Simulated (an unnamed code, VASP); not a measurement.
## KAsF6 (KAsF6 (R-3)): VASP beside the unnamed code

Wanted: the spread between two codes on one cell, functional and k mesh. The structure shown is the end of the unnamed-code relaxation below.

Calculated with the unnamed code; plane waves, with VASP 6.6.1 beside it; single point at PBEsol.

## (1) The starting structure

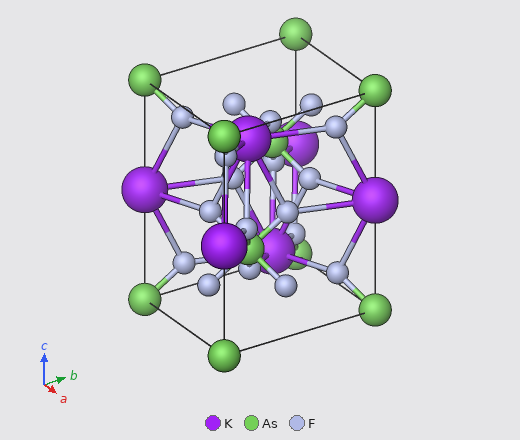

Start, viewed slightly off an axis; potassium purple, arsenic green, fluorine light blue. This picture shows the conventional cell, with its axes. Bonds to atoms that aren't drawn are left out. Some periodic images of atoms are drawn too.

## (2) the unnamed code: relaxation, PBEsol

The unnamed code runs on its default PAW (the set named soft_2) files.

This run makes the geometry at which the two programs are then compared.

File input.yaml:

```yaml
crystal:
  lattice:
    - [3.6556848, 2.1106106, 2.3765244]
    - [-3.6556848, 2.1106106, 2.3765244]
    - [0.0, -4.2212212, 2.3765244]
  atoms:
    - { symbol: K, position: [0.5, 0.5, 0.5] }
    - { symbol: As, position: [1.0, 0.0, 0.0] }
    - { symbol: F, position: [0.27689431, 0.92177996, 0.23189801] }
    - { symbol: F, position: [0.23189801, 0.27689431, 0.92177996] }
    - { symbol: F, position: [0.07822004, 0.76810199, 0.72310569] }
    - { symbol: F, position: [0.76810199, 0.72310569, 0.07822004] }
    - { symbol: F, position: [0.72310569, 0.07822004, 0.76810199] }
    - { symbol: F, position: [0.92177996, 0.23189801, 0.27689431] }
basis:
  ecutwfc: 420
  xc_grid: 2
hamiltonian:
  xc: pbesol
kpoints:
  mp_grid: { grid: [6, 6, 6] }
scf:
  occupations: { method: fixed }
  max_iter: 100
relax:
  f_tol: 0.005
  max_steps: 60
  cell: {}
output:
  forces: true
  stress: true
checkpoint:
  write: "../cell.run"
  compress: false
  write_wavefunctions: false
  write_every: 100000
```

The run is started by

```bash
$ dft run input.yaml --threads 4 --pin off --max-ram 7536MiB --backend cpu --events-out ev --progress --plain --runs-dir out
```

Numbers of over 12 decimals in the logs are rounded to 6 here.

The log of the run:

```text
Engine: dft, aarch64-unknown-linux-gnu
Pseudopotentials: kind: paw
Pseudopotential: K, paw, valence charge 9, recommended cutoff 420 eV (normal), K.paw
Pseudopotential: As, paw, valence charge 15, recommended cutoff 420 eV (normal), As.paw
Pseudopotential: F, paw, valence charge 7, recommended cutoff 420 eV (normal), F.paw
Functional definition: PBEsol
  exchange = pbesol_x
  correlation = pbesol_c
Crystal: 8 atoms, lattice volume = 110.020 Å³
Basis set: ecut = 420 eV, 2149 PW (Γ), exchange–correlation on 72×72×72 points (8 copies of the dense FFT grid, shifted against one another)
Bands: 41, of which v1, the nominal top of the filled ones, is band 33 counted from 1 (32 counted from 0)
Symmetry: 6 space group operations
Space group: R-3 (ITA 148), of the structure as read, at distance tolerance 4.8e-5 Å
k-points: 40 of 216
Non-local potential: K, projectors of the file, l = 0: 3, l = 1: 2, l = 2: 2
Non-local potential: As, projectors of the file, l = 0: 2, l = 1: 2, l = 2: 3, l = 3: 1
Non-local potential: F, projectors of the file, l = 0: 2, l = 1: 2, l = 2: 1
PAW form: soft (Blöchl's): semilocal exchange-correlation on the pseudo side does not see the compensation charge
PAW frozen core: K, regenerated for the run's functional, and the local potential with it (the file was generated under x = pbe(κ = 0.804, μ = 0.219515), c = pbe(β = 0.066725))
PAW frozen core: As, regenerated for the run's functional, and the local potential with it (the file was generated under x = pbe(κ = 0.804, μ = 0.219515), c = pbe(β = 0.066725))
PAW frozen core: F, regenerated for the run's functional, and the local potential with it (the file was generated under x = pbe(κ = 0.804, μ = 0.219515), c = pbe(β = 0.066725))
PAW one-centre angular grid: K, 110 points (default); XC on 64 Gauss nodes
PAW one-centre angular grid: As, 590 points (default); XC on 64 Gauss nodes
PAW one-centre angular grid: F, 110 points (default); XC on 64 Gauss nodes
Initial density: superposition of atomic densities (neutral atoms: chi_scale 0, normalization atom), corrected by the library's trained network
Initial wavefunctions: pseudopotential atomic-orbital guess
Functional: x = pbesol(κ = 0.804, μ = 0.123457), c = pbesol(β = 0.046)
SCF iter   1: F=—  HF=-11134.603640 eV  |F-HF|=—  |Δ(HF+E_count)|=         —  Δρ=1.24e-2  dr2=1.04e-1  ethr=1.77e-3  ⟨swp⟩=4.2  Hψ=6527  notcnv=0  defer=214
preconditioner: auto → Resta (q_TF=auto, 2.506 Å⁻¹)  ε∞=3.0  [insulator: Δε(μ)=5.271 eV  Ē_g=18.867 eV  n_scr=24 (ndim 8)  ℏωp=26.5 eV  f_vac=0.180  ε∞_Penn≈3.0]
SCF iter   2: F=—  HF=-11134.571688 eV  |F-HF|=—  |Δ(HF+E_count)|=   3.20e-2  Δρ=1.56e-3  dr2=8.79e-4  ethr=1.57e-4  ⟨swp⟩=2.0  Hψ=2892  notcnv=0  defer=240
SCF iter   3: F=—  HF=-11134.571687 eV  |F-HF|=—  |Δ(HF+E_count)|=   1.16e-6  Δρ=6.87e-4  dr2=2.83e-4  ethr=1.33e-6  ⟨swp⟩=2.0  Hψ=2938  notcnv=0  defer=200
automatic band count: iteration 3 solves 40 bands in place of 41: the levels show a gap, and the empty bands left out lie too high to hold charge; the band table lists the bands solved (type scf.n_extra_bands for more)
SCF iter   4: F=—  HF=-11134.571809 eV  |F-HF|=—  |Δ(HF+E_count)|=   1.22e-4  Δρ=2.39e-4  dr2=4.02e-5  ethr=4.29e-7  ⟨swp⟩=2.1  Hψ=2339  notcnv=0  defer=154
SCF iter   5: F=—  HF=-11134.571804 eV  |F-HF|=—  |Δ(HF+E_count)|=   4.55e-6  Δρ=4.68e-5  dr2=2.52e-6  ethr=6.09e-8  ⟨swp⟩=3.0  Hψ=2840  notcnv=0  defer=69
SCF iter   6: F=-11134.571807 eV  HF=-11134.571807 eV  |F-HF|=9.27e-8  |Δ(HF+E_count)|=   2.83e-6  Δρ=7.28e-6  dr2=6.81e-8  ethr=1.52e-10  ⟨swp⟩=3.0  Hψ=6592  notcnv=0
SCF 1 converged in 6 iterations: F = -11134.571807 eV  dr2 = 6.81e-8
  greatest PAW one-centre occupation: 1.000 electrons in one spin orbital (limit 2), on the As atom at site 1 (counted from 0), in its partial waves of l = 2
relax step   1: F+E_penalty+E_count = -11134.57180714 eV  Δ(F+E_penalty+E_count) = +0.000e0 eV  max|allowed force component| = 1.043e-1 eV/Å  Δτ_max = 0.0000 Å  P = +1.791 GPa  Ω = 110.020 Å³  (6 SCF iters, dr2 threshold 1.00e-7 eV, accepted)
[...]
relax step  11: F+E_penalty+E_count = -11134.58599271 eV  Δ(F+E_penalty+E_count) = +1.075e-4 eV  max|allowed force component| = 6.044e-4 eV/Å  Δτ_max = 0.0023 Å  P = -0.004 GPa  Ω = 115.743 Å³  energy of the carried Pulay correction = -9.268e-3 eV  (6 SCF iters, dr2 threshold 1.83e-9 eV, accepted)
[...]
relax step  12: F+E_penalty+E_count = -11134.59597030 eV  Δ(F+E_penalty+E_count) = -9.978e-3 eV  max|allowed force component| = 3.937e-4 eV/Å  Δτ_max = 0.0000 Å  P = +0.071 GPa  Ω = 115.743 Å³  stress off target by 7.88e-2 GPa  SCF on the basis re-selected at this cell (its energy is not comparable with the rows above)  (6 SCF iters)
[...]
relax step  13: F+E_penalty+E_count = -11134.59421567 eV  Δ(F+E_penalty+E_count) = +1.755e-3 eV  max|allowed force component| = 1.633e-3 eV/Å  Δτ_max = 0.0084 Å  P = +0.005 GPa  Ω = 116.177 Å³  energy of the carried Pulay correction = -1.874e-3 eV  (6 SCF iters, dr2 threshold 1.55e-8 eV, accepted)
[...]
relax step  14: F+E_penalty+E_count = -11134.59609424 eV  Δ(F+E_penalty+E_count) = -1.879e-3 eV  max|allowed force component| = 1.498e-3 eV/Å  Δτ_max = 0.0000 Å  P = +0.014 GPa  Ω = 116.177 Å³  stress off target by 1.60e-2 GPa  SCF on the basis re-selected at this cell (its energy is not comparable with the rows above)  (5 SCF iters)
basis re-selected at this cell: Δ(F+E_penalty+E_count) = -1.879e-3 eV, ΔP = +0.009 GPa vs the last step (what re-selecting the basis moved, of the pressure what is left beyond the Pulay correction that the steps carried, after the strain that the cell walked since its last selection, with what the two solves' SCF thresholds leave and, on support functions, any second-order correction that the steps lacked; it is no m [...]
SCF converged after 5 iterations
Free energy (F): -11134.596094 eV
Harris-Foulkes:  -11134.596094 eV  (|F-HF|=1.06e-10)
Internal energy: -11134.596094 eV  (E = F + TS)
E sigma→0 (E₀):  -11134.596094 eV
Fermi energy:    0.508930 eV
--- Per-component energies (eV) ---
  E_band       = -749.486048
  E_kinetic    = 1593.270977
  E_local      = -7397.223852  (includes V_loc(G=0)·N_el)
  E_nonlocal   = -203.595877
  E_hartree    = 3157.042537
  E_xc         = -680.216940
  E_vxc        = -846.929613  (∫ρ·V_xc dr)
  E_paw        = -3726.441981  (= ΣΔE_a)
  E_vpaw       = -209.105217  (= ΣTr[D̂ρ^β])
  E_aug_tail   = 0.012198  (compensation charges beyond the density's cutoff)
  E_ewald      = -3878.772126
  E_core_change = 1.328970  (= ΣΔE_core)
  E_smearing   = -0.000000  (= −TS)
  E_closure    = -0.000000  (closes the sum)
  Σ components = -11134.596094   (vs F -11134.596094, Δ=0.00e0)
--- Forces (eV/Å), atoms counted from 1 ---
  atom   1  K      0.00000000     0.00000000    -0.00000000
  atom   2  As    -0.00000000     0.00000000     0.00000000
  atom   3  F     -0.00140189     0.00056732     0.00021194
  atom   4  F      0.00020963    -0.00149773     0.00021194
  atom   5  F     -0.00119226    -0.00093041    -0.00021194
  atom   6  F     -0.00020963     0.00149773    -0.00021194
  atom   7  F      0.00140189    -0.00056732    -0.00021194
  atom   8  F      0.00119226     0.00093041     0.00021194
  max |Σ_I F_I| component: 8.67e-19 eV/Å
--- Stress (GPa, compression-positive) ---
        0.016000       0.000000      -0.000000
       -0.000000       0.016000      -0.000000
       -0.000000      -0.000000       0.009606
  P = ⅓ Tr σ = 0.0139 GPa (0.139 kbar)
--- Relaxed structure (11 steps of the walk, 11 accepted, 3 SCFs on fresh bases) ---
  F+E_penalty+E_count = -11134.59609424 eV   max|allowed force component| = 1.498e-3 eV/Å   (the final SCF, on the basis selected at the relaxed cell)
  cell:  # Å, volume = 116.1772 Å³
    - [3.729773, 2.153386, 2.410823]
    - [-3.729773, 2.153386, 2.410823]
    - [5.238049087841962e-18, -4.306771, 2.410823]
  atoms:
    - { symbol: K, position: [0.5, 0.5, 0.5] }
    - { symbol: As, position: [1.0, -5.551115123125783e-17, 0.0] }
    - { symbol: F, position: [0.277588, 0.924413, 0.223951] }
    - { symbol: F, position: [0.223951, 0.277588, 0.924413] }
    - { symbol: F, position: [0.075587, 0.776049, 0.722412] }
    - { symbol: F, position: [0.776049, 0.722412, 0.075587] }
    - { symbol: F, position: [0.722412, 0.075587, 0.776049] }
    - { symbol: F, position: [0.924413, 0.223951, 0.277588] }
```

Wall time 32 s (4 threads of Arm Neoverse V2, shared host); peak memory 0.53 GiB.

The column dr2 measures how far the density is from self-consistency, as an energy; F and HF (Harris–Foulkes) agree once it is small.

## (3) VASP: single point, PBEsol

The same cell, functional and mesh now go to VASP, with its own data sets and cutoff.

Lines of VASP's logs that name or quote its potential files are left out.

File INCAR:

```
SYSTEM = KAsF6
PREC = Accurate
ENCUT = 520
EDIFF = 1E-06
NELM = 100
ISMEAR = 0
SIGMA = 0.01
LREAL = .FALSE.
ALGO = Normal
GGA = PS
NBANDS = 36
LORBIT = 11
LWAVE = .FALSE.
LCHARG = .FALSE.
KPAR = 2
ISIF = 2
```

File POSCAR:

```
KAsF6
1.0
    3.7297732314      2.1533855791      2.4108232358
   -3.7297732314      2.1533855791      2.4108232358
    0.0000000000     -4.3067711583      2.4108232358
K As F
1 1 6
Direct
    0.5000000000      0.5000000000      0.5000000000
    0.0000000000      0.0000000000      0.0000000000
    0.2775882858      0.9244131509      0.2239514695
    0.2239514695      0.2775882858      0.9244131509
    0.0755868491      0.7760485305      0.7224117142
    0.7760485305      0.7224117142      0.0755868491
    0.7224117142      0.0755868491      0.7760485305
    0.9244131509      0.2239514695      0.2775882858
```

File KPOINTS:

```
Automatic mesh
0
Gamma
6 6 6
0 0 0
```

The projector-augmented-wave data sets are K_sv, As and F (PBE family, release 64).

The run is started by

```bash
$ mpirun -np 2 vasp_std
```

The log of the run:

```text
[banner, memory and clock lines left out]
running    2 mpi-ranks, on    1 nodes
 distrk:  each k-point on    1 cores,    2 groups
 distr:  one band on    1 cores,    1 groups

 POSCAR found type information on POSCAR K AsF
 POSCAR found :  3 types and       8 ions
|                                                                             |
|               ----> ADVICE to this user running VASP <----                  |
|                                                                             |
|     You enforced a specific xc type in the INCAR file but a different       |
|     [... a line on the potential file left out ...]
|     I HOPE YOU KNOW WHAT YOU ARE DOING!                                     |
|                                                                             |

 LDA part: xc-table for (Slater+PW92), standard interpolation
 POSCAR, INCAR and KPOINTS ok, starting setup
 FFT: planning ... GRIDC
 FFT: planning ... GRID_SOFT
 FFT: planning ... GRID
 WAVECAR not read
 entering main loop
       N       E                     dE             d eps       ncg     rms          rms(c)
DAV:   1     0.433811485774E+03    0.43381E+03   -0.31689E+04  2888   0.149E+03
DAV:   2    -0.153017548124E+02   -0.44911E+03   -0.44069E+03  3380   0.382E+02
DAV:   3    -0.402306014633E+02   -0.24929E+02   -0.24836E+02  3784   0.909E+01
DAV:   4    -0.411106182945E+02   -0.88002E+00   -0.87851E+00  4712   0.108E+01
DAV:   5    -0.411165647415E+02   -0.59464E-02   -0.59458E-02  3680   0.849E-01    0.131E+01
DAV:   6    -0.375849263811E+02    0.35316E+01   -0.12405E+01  3552   0.195E+01    0.564E+00
DAV:   7    -0.374888727492E+02    0.96054E-01   -0.62419E-01  3824   0.434E+00    0.264E+00
DAV:   8    -0.374483462228E+02    0.40527E-01   -0.79207E-02  3832   0.207E+00    0.512E-01
DAV:   9    -0.374484104327E+02   -0.64210E-04   -0.12146E-02  3680   0.623E-01    0.213E-01
DAV:  10    -0.374486591399E+02   -0.24871E-03   -0.15654E-03  4056   0.255E-01    0.842E-02
DAV:  11    -0.374487330811E+02   -0.73941E-04   -0.25727E-04  3848   0.959E-02    0.245E-02
DAV:  12    -0.374487393674E+02   -0.62864E-05   -0.13323E-05  3976   0.218E-02    0.104E-02
DAV:  13    -0.374487395514E+02   -0.18394E-06   -0.45005E-07  2736   0.431E-03
   1 F= -.37448740E+02 E0= -.37448740E+02  d E =-.691241E-44
```

(Continued in part 2 of 2.)

[Lines on the potential files, build, host, timing and source positions are cut from VASP's logs without a mark.]

[Logs are printed without paths, hosts, clocks, repeated set-up lines and the standing remarks that a program may print on its own settings, such as how far it seeks lower states.]

[Hosts, paths, dates, database ids (printed as entryN), source tags and the programs' standing remarks are cut or masked in the printed files.]
